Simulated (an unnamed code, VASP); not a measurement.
# Cross-check of VN (Uakitite) between VASP and the unnamed code

Aim: how closely do two programs agree when they are given the same cell, functional and k mesh? The cell comes out of the VASP series on this material, whose earlier steps may have relaxed, scaled or displaced it; both programs get it as it stands.

Main program and level: unnamed code; plane waves, with VASP 6.6.1 beside it; single point at PBE with D3(BJ), DFT+U, band structure at PBE with D3(BJ), DFT+U and electric field gradients at PBE with D3(BJ), DFT+U.

## 1. The starting structure

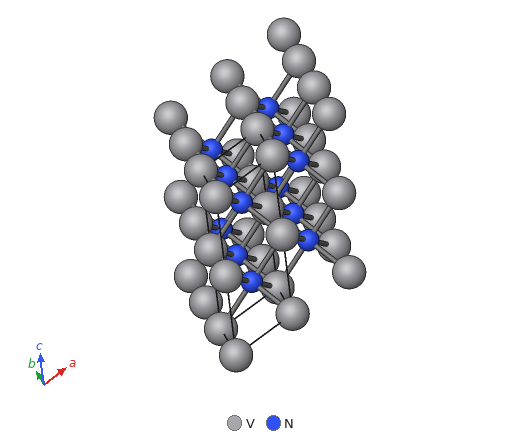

The cell as given, slightly off an axis (vanadium grey, nitrogen blue). 2×3×1 cells are drawn. Bonds to atoms that aren't drawn are left out. Some periodic images of atoms are drawn too.

## 2. The unnamed code: single point, PBE with D3(BJ), DFT+U

The unnamed code runs on its default PAW (the set named soft_2) files.

With cell and atoms fixed, the geometry can't cause a difference; cores, projectors, grids and the points listed under the comparison can.

Contents of input.yaml:

```yaml
crystal:
  lattice:
    - [0.0, 2.064, 2.064]
    - [2.064, 0.0, 2.064]
    - [4.128, 4.128, 0.0]
  atoms:
    - { symbol: V, position: [0.0, 0.0, 0.0], spin: 2.0 }
    - { symbol: V, position: [0.0, 0.0, 0.5], spin: -2.0 }
    - { symbol: "N", position: [0.5, 0.5, 0.25] }
    - { symbol: "N", position: [0.5, 0.5, 0.75] }
hamiltonian:
  xc: pbe
  pseudopotentials: { kind: paw }
  dispersion: d3bj
  hubbard: { sites: [{ species: V, l: d, u_eff: 4.0 }] }
magnetization:
  spin_polarized: true
kpoints:
  mp_grid: { grid: [9, 9, 9] }
scf:
  occupations: { method: gaussian, width: 0.05 }
  n_extra_bands: 9
output:
  forces: true
  stress: true
  eigenvalues: true
```

Run with:

```sh
dft run input.yaml --threads 2 --pin off --max-ram 4608MiB --backend cpu --events-out ev --progress --plain --runs-dir out
```

Numbers of over 12 decimals in the logs are rounded to 6 here.

The log of the run:

```text
V: projections on atomic orbitals take those of the free atom [Ne] 3s2 3p6 3d3 4s2, of charge +0.00 (hamiltonian.pseudopotentials.projection_atoms); the dataset's partial waves leave at most 5.8e-7 of an orbital's norm unspanned inside its sphere
N: projections on atomic orbitals take those of the free atom [He] 2s2 2p3, of charge +0.00 (hamiltonian.pseudopotentials.projection_atoms); the dataset's partial waves leave at most 9.3e-9 of an orbital's norm unspanned inside its sphere
scf.n_extra_bands = 9 over 18 filled bands (N_el = 36.0): the run solves 27 bands
Engine: dft, aarch64-unknown-linux-gnu
Pseudopotentials: kind: paw
Pseudopotential: V, paw, valence charge 13, recommended cutoff 420 eV (normal), V.paw
Pseudopotential: N, paw, valence charge 5, recommended cutoff 420 eV (normal), N.paw
Functional definition: PBE
  parameter kappa = 0.804
  parameter beta = 0.066725
  exchange = pbe_x(kappa = kappa, mu = beta*pi^2/3)
  correlation = pbe_c(beta = beta)
Crystal: 4 atoms, lattice volume = 35.171 Å³
Basis set: ecut = 420 eV, 675 PW (Γ), exchange–correlation on 40×40×80 points (8 copies of the dense FFT grid, shifted against one another)
Bands: 27, of which v1, the nominal top of the filled ones, is band 18 counted from 1 (17 counted from 0)
Symmetry: 12 space group operations
Space group: R-3m (ITA 166), of the structure as read, at distance tolerance 3.3e-5 Å
Magnetic group: BNS 166.102 (UNI 1332), of the structure as read, at distance tolerance 3.3e-5 Å
k-points: 85 of 729
Non-local potential: V, projectors of the file, l = 0: 3, l = 1: 2, l = 2: 3, l = 3: 1
Non-local potential: N, projectors of the file, l = 0: 2, l = 1: 2, l = 2: 1
PAW form: soft (Blöchl's): semilocal exchange-correlation on the pseudo side does not see the compensation charge
PAW one-centre angular grid: V, 590 points (default); XC on 64 Gauss nodes
PAW one-centre angular grid: N, 110 points (default); XC on 64 Gauss nodes
Initial density: superposition of atomic densities (chi_scale 0.1, normalization cell, long waves kept (reshape's long-wave potential 0.00 eV rms))
Starting moments: Σ|m| = 4 μB on 2 of 4 sites
Starting magnetic order: antiferromagnet; a translation exchanges its spin sublattices: spin-degenerate at every k-point
Initial wavefunctions: pseudopotential atomic-orbital guess
Functional: x = pbe(κ = 0.804, μ = 0.219515), c = pbe(β = 0.066725)
SCF iter   1: F=—  HF=-6590.103402 eV  |F-HF|=—  |Δ(HF+E_count)|=         —  Δρ=5.80e-2 (↑5.80e-2 ↓5.80e-2)  dr2=3.30e0  dr2_m=3.96e-1  M=0.000 μB ∫|m|=3.679 μB  β_m=0.30  ethr=3.10e-3  ⟨swp⟩=3.8  Hψ=7911  notcnv=0  defer=3
preconditioner: auto → Kerker (q_TF=auto, 2.739 Å⁻¹)  [metal: Δε(μ)=0.008 eV  Ē_g=10.651 eV  σ=0.050 eV  W_gap=0.09  n_scr=16 (ndim 8)  ℏωp=28.0 eV  f_vac=0.000  D(μ)=3.00/eV (n_scr^D=28)]
spin=Collinear: Kerker preconditioning applied to the charge; magnetization (m = ρ↑ − ρ↓) channel mixes plain (no charge-response kernel on spin).
SCF iter   2: F=—  HF=-6590.133943 eV  |F-HF|=—  |Δ(HF+E_count)|=   3.05e-2  Δρ=3.14e-2 (↑3.14e-2 ↓3.14e-2)  dr2=5.98e-1  dr2_m=1.58e-1  M=0.000 μB ∫|m|=3.825 μB  β_m=0.30  ethr=3.10e-3  ⟨swp⟩=2.2  Hψ=3790  notcnv=0  defer=113
SCF iter   3: F=—  HF=-6590.415023 eV  |F-HF|=—  |Δ(HF+E_count)|=   2.81e-1  Δρ=2.17e-2 (↑2.17e-2 ↓2.17e-2)  dr2=1.30e-1  dr2_m=7.91e-2  M=0.000 μB ∫|m|=3.941 μB  β_m=1.00  ethr=1.66e-3  ⟨swp⟩=2.2  Hψ=3537  notcnv=0  defer=113
SCF iter   4: F=—  HF=-6590.743727 eV  |F-HF|=—  |Δ(HF+E_count)|=   3.29e-1  Δρ=1.23e-2 (↑1.23e-2 ↓1.23e-2)  dr2=1.64e-1  dr2_m=7.91e-3  M=0.000 μB ∫|m|=3.937 μB  β_m=0.30  ethr=3.62e-4  ⟨swp⟩=2.3  Hψ=4816  notcnv=0  defer=113
SCF iter   5: F=—  HF=-6590.845787 eV  |F-HF|=—  |Δ(HF+E_count)|=   1.02e-1  Δρ=6.31e-3 (↑6.31e-3 ↓6.31e-3)  dr2=1.00e-2  dr2_m=7.59e-3  M=0.000 μB ∫|m|=4.009 μB  β_m=1.00  ethr=3.62e-4  ⟨swp⟩=2.2  Hψ=3602  notcnv=0  defer=113
SCF iter   6: F=—  HF=-6590.958040 eV  |F-HF|=—  |Δ(HF+E_count)|=   1.12e-1  Δρ=6.19e-3 (↑6.19e-3 ↓6.19e-3)  dr2=1.07e-2  dr2_m=5.03e-3  M=0.000 μB ∫|m|=4.017 μB  β_m=1.00  ethr=2.78e-5  ⟨swp⟩=2.0  Hψ=4676  notcnv=0  defer=111
SCF iter   7: F=—  HF=-6591.068347 eV  |F-HF|=—  |Δ(HF+E_count)|=   1.10e-1  Δρ=5.85e-3 (↑5.85e-3 ↓5.85e-3)  dr2=3.33e-2  dr2_m=3.11e-3  M=0.000 μB ∫|m|=4.023 μB  β_m=1.00  ethr=2.78e-5  ⟨swp⟩=2.0  Hψ=4345  notcnv=0  defer=109
SCF iter   8: F=—  HF=-6591.166927 eV  |F-HF|=—  |Δ(HF+E_count)|=   9.86e-2  Δρ=5.12e-3 (↑5.12e-3 ↓5.12e-3)  dr2=7.17e-3  dr2_m=3.26e-3  M=0.000 μB ∫|m|=3.988 μB  β_m=0.30  ethr=2.78e-5  ⟨swp⟩=2.0  Hψ=4285  notcnv=0  defer=109
SCF iter   9: F=—  HF=-6591.256446 eV  |F-HF|=—  |Δ(HF+E_count)|=   8.95e-2  Δρ=4.99e-3 (↑4.99e-3 ↓4.99e-3)  dr2=4.34e-3  dr2_m=5.20e-3  M=0.000 μB ∫|m|=3.971 μB  β_m=0.30  ethr=1.99e-5  ⟨swp⟩=2.7  Hψ=3578  notcnv=0  defer=109
Mixer restart at iter 9: flushing history
spin-set hold released at iteration 9 (site moments contracting): the magnetisation degrees of freedom join the quasi-Newton model from the next iteration; the mixer history was flushed
[...]
SCF iter  13: F=—  HF=-6591.525661 eV  |F-HF|=—  |Δ(HF+E_count)|=   5.02e-4  Δρ=6.77e-4 (↑6.77e-4 ↓6.77e-4)  dr2=1.58e-4  dr2_m=5.97e-5  M=0.000 μB ∫|m|=3.859 μB  β_m=0.85  ethr=1.76e-6  ⟨swp⟩=2.1  Hψ=3614  notcnv=0  defer=105
SCF iter  14: F=—  HF=-6591.526199 eV  |F-HF|=—  |Δ(HF+E_count)|=   5.38e-4  Δρ=2.08e-4 (↑2.08e-4 ↓2.08e-4)  dr2=1.24e-5  dr2_m=5.86e-6  M=0.000 μB ∫|m|=3.852 μB  β_m=0.93  ethr=4.38e-7  ⟨swp⟩=2.0  Hψ=3427  notcnv=0  defer=105
SCF iter  15: F=—  HF=-6591.526248 eV  |F-HF|=—  |Δ(HF+E_count)|=   4.87e-5  Δρ=6.75e-5 (↑6.75e-5 ↓6.75e-5)  dr2=1.12e-6  dr2_m=7.41e-7  M=0.000 μB ∫|m|=3.849 μB  β_m=0.96  ethr=3.45e-8  ⟨swp⟩=2.1  Hψ=3690  notcnv=0  defer=105
SCF iter  16: F=—  HF=-6591.526251 eV  |F-HF|=—  |Δ(HF+E_count)|=   3.28e-6  Δρ=1.65e-5 (↑1.65e-5 ↓1.65e-5)  dr2=1.11e-7  dr2_m=3.77e-8  M=0.000 μB ∫|m|=3.849 μB  β_m=0.98  ethr=3.12e-9  ⟨swp⟩=2.0  Hψ=3306  notcnv=0  defer=105
SCF iter  17: F=-6591.526251 eV  HF=-6591.526251 eV  |F-HF|=1.01e-9  |Δ(HF+E_count)|=   1.48e-7  Δρ=1.88e-6 (↑1.88e-6 ↓1.88e-6)  dr2=3.21e-9  dr2_m=3.76e-10  M=0.000 μB ∫|m|=3.849 μB  ethr=2.78e-10  ⟨swp⟩=8.1  Hψ=7198  notcnv=0
SCF 1 converged in 17 iterations: F = -6591.526251 eV  dr2 = 3.21e-9
  greatest PAW one-centre occupation: 1.000 electrons in one spin orbital (limit 2), on the V atom at site 1 (counted from 0), in its partial waves of l = 0
Symmetry: 4 space group operations
k-points: 205 of 729
Initial density: read from a saved state, or passed on in memory by an earlier SCF of this step, an earlier step, the calling program or the single point that the run made first
Starting moments: Σ|m| = 4 μB on 2 of 4 sites; this step starts from the density that it was given
Initial wavefunctions: those read from a saved state, or passed on in memory by an earlier step or the calling program
the translation (0, 0, 0.5) carries every atom to within crystal.symmetry.tolerance of an atom of its element with the starting moment reversed, but both spin channels are solved: the run starts from a saved state that isn't shown to keep it, or this solve from the single point that its walk made first
iter 1 solved again at ethr=8.93e-12 eV; its pass at ethr=2.78e-6 eV (dr2=3.22e-9 eV) is discarded
SCF iter   1: F=—  HF=-6591.526251 eV  |F-HF|=—  |Δ(HF+E_count)|=         —  Δρ=1.88e-6 (↑1.88e-6 ↓1.88e-6)  dr2=3.22e-9  dr2_m=3.76e-10  M=0.000 μB ∫|m|=3.849 μB  ethr=8.93e-12  ⟨swp⟩=1.0  Hψ=51132  notcnv=0
preconditioner: auto → none  [insulator: Δε(μ)=0.562 eV  Ē_g=10.524 eV  σ=0.050 eV  W_gap=1.00  n_scr=16 (ndim 8)  ℏωp=28.0 eV  f_vac=0.000  D(μ)=0.00/eV (n_scr^D=0)  ε∞_Penn≈8.1]
SCF iter   2: F=—  HF=-6591.526251 eV  |F-HF|=—  |Δ(HF+E_count)|=   6.14e-8  Δρ=6.17e-5 (↑6.17e-5 ↓6.17e-5)  dr2=3.87e-6  dr2_m=1.23e-7  M=0.000 μB ∫|m|=3.849 μB  ethr=2.78e-6  ⟨swp⟩=1.0  Hψ=34324  notcnv=0
SCF iter   3: F=—  HF=-6591.526251 eV  |F-HF|=—  |Δ(HF+E_count)|=   6.16e-8  Δρ=7.93e-6 (↑7.93e-6 ↓7.93e-6)  dr2=8.07e-8  dr2_m=1.81e-9  M=0.000 μB ∫|m|=3.849 μB  ethr=2.78e-10  ⟨swp⟩=1.0  Hψ=23780  notcnv=0
SCF iter   4: F=-6591.526251 eV  HF=-6591.526251 eV  |F-HF|=1.43e-10  |Δ(HF+E_count)|=  1.92e-10  Δρ=5.69e-7 (↑5.69e-7 ↓5.69e-7)  dr2=2.73e-10  dr2_m=2.15e-11  M=0.000 μB ∫|m|=3.849 μB  ethr=2.76e-10  ⟨swp⟩=1.0  Hψ=23780  notcnv=0
SCF converged after 17 iterations
Magnetization: 0.0000 μB (18.0000 up, 18.0000 down)
Absolute magnetization: 3.8468 μB (∫|ρ↑−ρ↓|, with the PAW one-centre terms)
Spin contamination: 1.8390 ħ² per cell (⟨S²⟩ above its minimum at these occupations)
Per-site moments (μB) at R_I (Å): [(1.479941, 0.851400), (-1.479941, 0.851400), (5.6030651536492065e-18, 0.851400), (-2.5070268651444175e-17, 0.851400)]
Free energy (F): -6591.526251 eV
Harris-Foulkes:  -6591.526251 eV  (|F-HF|=1.01e-9)
Internal energy: -6591.526251 eV  (E = F + TS)
E sigma→0 (E₀):  -6591.526251 eV
Fermi energy:    17.667511 eV
--- Per-component energies (eV) ---
  E_band       = -204.900142
  E_kinetic    = 943.207366
  E_local      = -1930.151004  (includes V_loc(G=0)·N_el)
  E_nonlocal   = 1.457680
  E_hartree    = 853.140093
  E_xc         = -384.226710
  E_vxc        = -487.787626  (∫ρ·V_xc dr)
  E_hubbard    = 5.430425  (on-site DFT+U / exact-exchange correction)
  E_vhub       = -3.309714  (the Hubbard potential's part of the band-sum identity)
  E_paw        = -2481.685754  (= ΣΔE_a)
  E_vpaw       = -434.599081  (= ΣTr[D̂ρ^β])
  E_aug_tail   = 0.000689  (compensation charges beyond the density's cutoff)
  E_ewald      = -3596.871389
  E_disp       = -1.827649  (pairwise vdW)
  E_smearing   = -0.000000  (= −TS)
  E_closure    = 0.000000  (closes the sum)
  Σ components = -6591.526251   (vs F -6591.526251, Δ=0.00e0)
--- Forces (eV/Å), atoms counted from 1 ---
  atom   1  V     -0.00000000     0.00000000     0.00000000
  atom   2  V      0.00000000     0.00000000     0.00000000
  atom   3  N     -0.00000000    -0.00000000     0.00000000
  atom   4  N      0.00000000     0.00000000    -0.00000000
  max |Σ_I F_I| component: 0.00e0 eV/Å
--- Stress (GPa, compression-positive) ---
       21.471185      -1.373278       1.373278
       -1.373278      21.471185       1.373278
        1.373278       1.373278      21.471185
  P = ⅓ Tr σ = 21.4712 GPa (214.712 kbar)
--- Band table (eV; the first three rows and the last of 170) ---
  k-point 0 ↑: bands = [... 14 lower, 15.1266, 16.5918, 16.5918, 16.5945, 17.9448, 18.9145, 18.9145, 20.9915, ... 5 higher]
  k-point 1 ↑: bands = [... 14 lower, 15.1221, 16.2111, 16.3382, 16.3382, 18.1319, 19.2289, 19.2289, 20.8558, ... 5 higher]
  k-point 2 ↑: bands = [... 14 lower, 15.0727, 15.3928, 15.8592, 15.8592, 18.4170, 19.9145, 19.9145, 20.5421, ... 5 higher]
  k-point 84 ↓: bands = [... 14 lower, 13.3818, 13.4685, 16.8884, 17.2370, 19.0491, 20.5520, 21.3118, 21.4855, ... 5 higher]
Occupation matrices written to <dir>
```

Wall time 74 s (2 threads of Arm Neoverse N1, shared host); peak memory 1.3 GiB; 2.4 min of CPU time.

The column dr2 measures how far the density is from self-consistency, as an energy; F and HF (Harris–Foulkes) agree once it is small.

The run ends at a pressure of 21.47 GPa.

[end of part 1 of 3]

[Lines on the potential files, build, host, timing and source positions are cut from VASP's logs without a mark.]

[Logs are printed without paths, hosts, clocks, repeated set-up lines and the standing remarks that a program may print on its own settings, such as how far it seeks lower states.]

[Hosts, paths, dates, database ids (printed as entryN), source tags and the programs' standing remarks are cut or masked in the printed files.]
